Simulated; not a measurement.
Run report: W₃N, single-point calculation (part 1 of 2)

W₃N (slab, 4 atoms in the cell), computed with DFT PBEsol, scalar-relativistic, plane waves, PAW, spin-polarised.

The structure derives from an entry of the Crystallography Open Database. Figures and captions count atoms from 1; the log counts them from 0 in places.

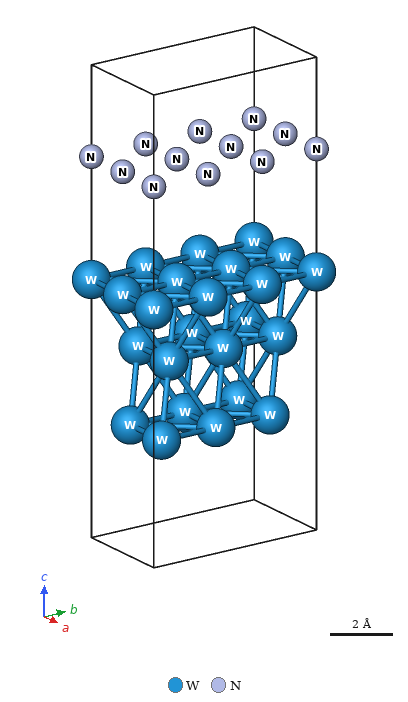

Fig. 1: The structure as given in the input (ball-and-stick view of the 2 × 3 repeat of the cell, with the vacuum cut short, seen slightly off an axis).

The input:
```yaml
crystal:
  lattice:
    - [2.827006923, 0.0, 0.0]
    - [-1.4135034615, 2.448259812, 0.0]
    - [0.0, 0.0, 21.6494001869]
  atoms:
    - { symbol: W, position: [0.6666666667, 0.3333333333, 0.1847626246] }
    - { symbol: W, position: [0.3333333333, 0.6666666667, 0.2921453723] }
    - { symbol: W, position: [0.0, 0.0, 0.39952147] }
    - { symbol: "N", position: [0.0, 0.0, 0.5884412537], spin: 3.0 }
basis:
  ecutwfc: 420
kpoints:
  mp_grid: { grid: [12, 12, 1] }
hamiltonian:
  xc: pbesol
scf:
  occupations: { method: gaussian, width: 0.1 }
output:
  forces: true
  eigenvalues: true
  populations: true
  write_density: true
  write_potential: true
  elf: true
  volumetric_format: npy
magnetization:
  spin_polarized: true
efield:
  axis: 3
  dipole_correction: true
  ramp_width: 0.04
```

Hardware: 1 thread of Intel Xeon @ 2.90GHz (Ice Lake), 12 GiB of memory available, shared host.

Command:
```bash
dft run input.yaml --threads 1 --pin off --max-ram 3072MiB --backend cpu --events-out ev --progress --plain --runs-dir out
```

Log:
```
Engine: dft, x86_64-unknown-linux-gnu
Pseudopotentials: kind: paw
Pseudopotential: W, paw, valence charge 14, recommended cutoff 420 eV (normal), W.paw
Pseudopotential: N, paw, valence charge 5, recommended cutoff 420 eV (normal), N.paw
Functional definition: PBEsol
  exchange = pbesol_x
  correlation = pbesol_c
Crystal: 4 atoms, lattice volume = 149.841 Å³
Basis set: ecut = 420 eV, 2965 PW (Γ), exchange–correlation on 40×40×300 points (8 copies of the dense FFT grid, shifted against one another)
Bands: 30, of which v1, the nominal top of the filled ones, is band 24 counted from 1 (23 counted from 0)
Symmetry: 6 space group operations
k-points: 19 of 144 (time reversal used)
Non-local potential: W, projectors of the file, l = 0: 3, l = 1: 2, l = 2: 2, l = 3: 1
Non-local potential: N, projectors of the file, l = 0: 2, l = 1: 2, l = 2: 1
PAW form: soft (Blöchl's): semilocal exchange-correlation on the pseudo side does not see the compensation charge
PAW frozen core: W, regenerated for the run's functional, and the local potential with it (the file was generated under x = pbe(κ = 0.804, μ = 0.2195149727645171), c = pbe(β = 0.06672455060314922))
PAW frozen core: N, regenerated for the run's functional, and the local potential with it (the file was generated under x = pbe(κ = 0.804, μ = 0.2195149727645171), c = pbe(β = 0.06672455060314922))
PAW one-centre angular grid: W, 590 points (default); XC on 64 Gauss nodes
PAW one-centre angular grid: N, 110 points (default); XC on 64 Gauss nodes
Starting moments: Σ|m| = 3 μB on 1 of 4 sites
Initial wavefunctions: pseudopotential atomic-orbital guess
Functional: x = pbesol(κ = 0.804, μ = 0.12345679012345678), c = pbesol(β = 0.046)
SCF iter   1: F=—  HF=-31140.163472 eV  |F-HF|=—  |Δ(HF+E_count)|=         —  Δρ=1.97e-2 (↑1.97e-2 ↓1.94e-2)  dr2=1.70e1  dr2_m=1.09e-2  M=2.864 μB ∫|m|=2.881 μB  β_m=1.00  ethr=3.10e-3  p=-0.000 e·Å  D=-2.03e-6 V/Å  ΔV_dip=0.00 eV  dr2_dipole=3.33e-1  V_vac-E_F(+/−)=7.44/7.44 eV  ⟨swp⟩=7.0  Hψ=5264  notcnv=0
Mixer restart at iter 1: flushing history
efield: sawtooth ramp at fractional position 0.8666 (placed from the atoms, in the widest stretch of the axis that holds none; the zero of the levels goes with the place), width 0.0400; the density the first Hamiltonian is built on has a dipole p = -0.000 e·Å; the dipole correction subtracts the counter field D = -2.03e-6 V/Å, which shifts the + side's vacuum level by +0.00 eV against the − side's; the planar-averaged density in the ramp window peaks in size at 3.2e-6 e/Å³
preconditioner: auto → LDOS  [metal: Δε(μ)=0.023 eV  Ē_g=5.391 eV  σ=0.100 eV  W_gap=0.13  n_scr=14 (ndim 8)  ℏωp=14.5 eV  f_vac=0.457  D(μ)=6.06/eV (n_scr^D=48)]
spin=Collinear: LDOS preconditioning applied to the charge; magnetization (m = ρ↑ − ρ↓) channel mixes plain (no charge-response kernel on spin).
SCF iter   2: F=—  HF=-31139.058716 eV  |F-HF|=—  |Δ(HF+E_count)|=    1.10e0  Δρ=1.23e-2 (↑1.23e-2 ↓1.21e-2)  dr2=6.01e0  dr2_m=9.84e-4  M=2.842 μB ∫|m|=2.937 μB  β_m=0.49  ethr=3.10e-3  p=-0.020 e·Å  D=-2.38e-2 V/Å  ΔV_dip=0.51 eV  dr2_dipole=2.58e-1  V_vac-E_F(+/−)=7.14/6.63 eV  ⟨swp⟩=2.4  Hψ=2021  notcnv=0  defer=50
density mixer auto → msr1: a metal under ldos (density of states about μ 2.09 of a free-electron gas's, 14 screened modes)
SCF iter   3: F=—  HF=-31138.507695 eV  |F-HF|=—  |Δ(HF+E_count)|=   5.51e-1  Δρ=4.46e-3 (↑4.45e-3 ↓4.46e-3)  dr2=2.10e-1  dr2_m=5.62e-3  M=2.948 μB ∫|m|=3.006 μB  β_m=0.64  ethr=3.10e-3  p=-0.043 e·Å  D=-5.25e-2 V/Å  ΔV_dip=1.14 eV  dr2_dipole=8.71e-2  V_vac-E_F(+/−)=6.56/5.42 eV  ⟨swp⟩=2.6  Hψ=1804  notcnv=0  defer=50
SCF iter   4: F=—  HF=-31138.520577 eV  |F-HF|=—  |Δ(HF+E_count)|=   1.29e-2  Δρ=1.45e-3 (↑1.45e-3 ↓1.31e-3)  dr2=2.93e-2  dr2_m=5.97e-4  M=2.977 μB ∫|m|=3.034 μB  β_m=0.66  ethr=4.48e-4  p=-0.042 e·Å  D=-5.09e-2 V/Å  ΔV_dip=1.10 eV  dr2_dipole=7.23e-3  V_vac-E_F(+/−)=6.35/5.25 eV  ⟨swp⟩=2.7  Hψ=2099  notcnv=0  defer=44
SCF iter   5: F=—  HF=-31138.519383 eV  |F-HF|=—  |Δ(HF+E_count)|=   1.19e-3  Δρ=8.66e-4 (↑4.72e-4 ↓8.66e-4)  dr2=1.19e-2  dr2_m=3.96e-4  M=2.950 μB ∫|m|=3.014 μB  β_m=0.58  ethr=6.23e-5  p=-0.032 e·Å  D=-3.86e-2 V/Å  ΔV_dip=0.84 eV  dr2_dipole=8.40e-3  V_vac-E_F(+/−)=5.98/5.14 eV  ⟨swp⟩=2.0  Hψ=1571  notcnv=0  defer=43
SCF iter   6: F=—  HF=-31138.519080 eV  |F-HF|=—  |Δ(HF+E_count)|=   3.03e-4  Δρ=2.59e-4 (↑2.58e-4 ↓2.59e-4)  dr2=5.52e-4  dr2_m=3.04e-5  M=2.962 μB ∫|m|=3.027 μB  β_m=0.75  ethr=2.52e-5  p=-0.036 e·Å  D=-4.34e-2 V/Å  ΔV_dip=0.94 eV  dr2_dipole=3.03e-5  V_vac-E_F(+/−)=6.07/5.13 eV  ⟨swp⟩=1.1  Hψ=1319  notcnv=0  defer=41
SCF iter   7: F=—  HF=-31138.519229 eV  |F-HF|=—  |Δ(HF+E_count)|=   1.48e-4  Δρ=1.89e-4 (↑1.21e-4 ↓1.89e-4)  dr2=7.30e-4  dr2_m=2.12e-5  M=2.957 μB ∫|m|=3.028 μB  β_m=0.75  ethr=1.18e-6  p=-0.036 e·Å  D=-4.38e-2 V/Å  ΔV_dip=0.95 eV  dr2_dipole=5.40e-4  V_vac-E_F(+/−)=6.05/5.10 eV  ⟨swp⟩=2.1  Hψ=1651  notcnv=0  defer=42
SCF iter   8: F=—  HF=-31138.519232 eV  |F-HF|=—  |Δ(HF+E_count)|=   3.63e-6  Δρ=1.07e-4 (↑5.43e-5 ↓1.07e-4)  dr2=2.36e-4  dr2_m=6.44e-6  M=2.958 μB ∫|m|=3.031 μB  β_m=0.75  ethr=1.18e-6  p=-0.037 e·Å  D=-4.47e-2 V/Å  ΔV_dip=0.97 eV  dr2_dipole=1.63e-4  V_vac-E_F(+/−)=6.06/5.09 eV  ⟨swp⟩=1.1  Hψ=1145  notcnv=0  defer=42
SCF iter   9: F=—  HF=-31138.519226 eV  |F-HF|=—  |Δ(HF+E_count)|=   6.10e-6  Δρ=2.84e-5 (↑1.75e-5 ↓2.84e-5)  dr2=1.52e-5  dr2_m=5.02e-7  M=2.959 μB ∫|m|=3.034 μB  β_m=0.80  ethr=5.02e-7  p=-0.038 e·Å  D=-4.55e-2 V/Å  ΔV_dip=0.99 eV  dr2_dipole=9.79e-6  V_vac-E_F(+/−)=6.07/5.08 eV  ⟨swp⟩=1.2  Hψ=1148  notcnv=0  defer=42
SCF iter  10: F=—  HF=-31138.519227 eV  |F-HF|=—  |Δ(HF+E_count)|=   7.72e-7  Δρ=1.29e-5 (↑6.78e-6 ↓1.29e-5)  dr2=6.95e-6  dr2_m=7.04e-8  M=2.960 μB ∫|m|=3.036 μB  β_m=0.90  ethr=3.24e-8  p=-0.038 e·Å  D=-4.59e-2 V/Å  ΔV_dip=0.99 eV  dr2_dipole=4.51e-6  V_vac-E_F(+/−)=6.07/5.08 eV  ⟨swp⟩=2.0  Hψ=1571  notcnv=0  defer=42
SCF iter  11: F=—  HF=-31138.519227 eV  |F-HF|=—  |Δ(HF+E_count)|=   1.09e-7  Δρ=5.59e-6 (↑3.65e-6 ↓5.59e-6)  dr2=6.26e-7  dr2_m=1.79e-8  M=2.959 μB ∫|m|=3.036 μB  β_m=0.81  ethr=1.48e-8  p=-0.038 e·Å  D=-4.58e-2 V/Å  ΔV_dip=0.99 eV  dr2_dipole=4.62e-7  V_vac-E_F(+/−)=6.07/5.08 eV  ⟨swp⟩=1.2  Hψ=1151  notcnv=0  defer=42
SCF iter  12: F=-31138.519227 eV  HF=-31138.519227 eV  |F-HF|=6.65e-8  |Δ(HF+E_count)|=   1.72e-8  Δρ=1.83e-6 (↑1.75e-6 ↓1.83e-6)  dr2=5.00e-8  dr2_m=3.68e-9  M=2.959 μB ∫|m|=3.036 μB  ethr=2.13e-10  p=-0.038 e·Å  D=-4.58e-2 V/Å  ΔV_dip=0.99 eV  dr2_dipole=2.76e-8  V_vac-E_F(+/−)=6.07/5.08 eV  ⟨swp⟩=14.9  Hψ=9919  notcnv=0
SCF 1 converged in 12 iterations: F = -31138.519227 eV  dr2 = 5.00e-8
  greatest PAW one-centre occupation: 1.000 electrons in one spin orbital (limit 2), on the W atom at site 0 (counted from 0), in its partial waves of l = 0
```

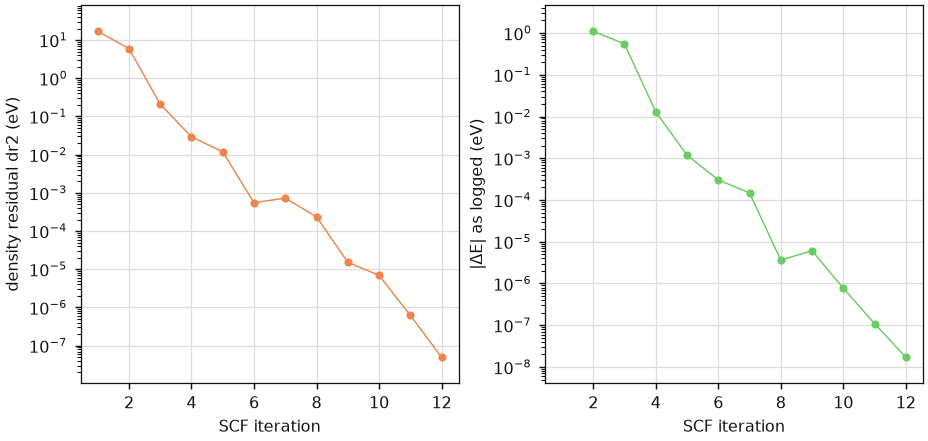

Fig. 2: Convergence of the self-consistent field: density residual dr2 and size of the energy change against the SCF iteration. The residual falls almost steadily, with no more than small rises.

```
WARN: The output density's exchange-correlation potential varies sharply where the density is thin. Do not read a vacuum level from v_tot or v_xc, or from such a field of the output density. On a cell that repeats whose density bears no net charge and no dipole along the vacuum's axis use v_es (v_loc + v_h of the components); under efield.dipole_correction with no amplitude use v_es + v_field, which holds any external_charges[].barrier, or the levels of the report's work_function block, which leave it out; under a non-zero efield.amplitude the vacuum is tilted and has no level; on a cell that repeats and bears such a dipole with no correction it is tilted too, and efield.dipole_correction with no amplitude gives each side of its ramp a level where efield: is served; in a cell that repeats whose density bears a net charge (total_charge, or a fill off its count) it is curved and has none; of a slab under crystal.periodic whose density bears no net charge use v_es, which has a level on each side, short of where the two are joined; of another it falls or rises all the way out and has none; of a slab beside external_charges read slab_vacuum_level instead, which it has where they leave it neutral. The grid or the basis barely resolves most such structure, and the values can differ between equally converged runs; as a rule a tighter scf.convergence.dr2_threshold does not remove it. Where the density itself ripples (under the LDA too) a higher basis.ecutwfc lessens it. The files hold the spikes' plane waves up to the density's cutoff. Files: v_tot_of_output_density and the like, and their columns of v_z.tsv (output.write_potential); v_xc_of_output_density and the like, and their columns of v_comp_z.tsv (output.write_potential_components). Measured: with its Gaussian average of σ = 0.25 Å subtracted twice, the exchange-correlation potential is over 0.1 eV at 462 of the grid points where the equally averaged density (valence and model cores) is under 1e-3 e/Å³, and 1.45 eV at the most among them, at an averaged density of 1.1e-7 e/Å³. The input density's (outcome.potential() and, of a run that writes arrays, v_tot and v_xc) is over 0.1 eV, so measured, at 103 points of its own thin density, 0.831 eV at the most. See output.write_potential in the manual, Limitations
SCF converged after 12 iterations
Magnetization: 2.9594 μB (24.9797 up, 22.0203 down)
Absolute magnetization: 3.0368 μB (∫|ρ↑−ρ↓|, with the PAW one-centre terms)
Spin contamination: 0.1036 ħ² per cell (⟨S²⟩ above its minimum at these occupations)
Per-site moments (μB) at R_I (Å): [(0.015729974101984973, 1.1661403557392913), (0.001959318318596652, 1.1661403557392913), (-0.005270850341220457, 1.1661403557392913), (2.6953732967567867, 1.1661403557392913)]
Free energy (F): -31138.519227 eV
Harris-Foulkes:  -31138.519227 eV  (|F-HF|=6.65e-8)
Internal energy: -31138.498571 eV  (E = F + TS)
E sigma→0 (E₀):  -31138.508899 eV
Entropy (-TS):   -0.020655 eV (-5.164 meV/atom)
Fermi energy:    3.967189 eV
Dipole field:    D = -0.045557 V/Å  (p = -0.037724 e·Å, saw-weighted, corrected)
Work function:   Φ+ = 6.0699 eV   Φ− = 5.0836 eV
Levels:          The Fermi level and band energies are counted from a zero that moves with the ramp; work functions are not
```

Timing: the PBEsol single point behind this (4 atoms in its input) took 19 s of wall time on one thread of Intel Xeon Platinum 8375C (Ice Lake). The machine was shared, and the program was a development build.
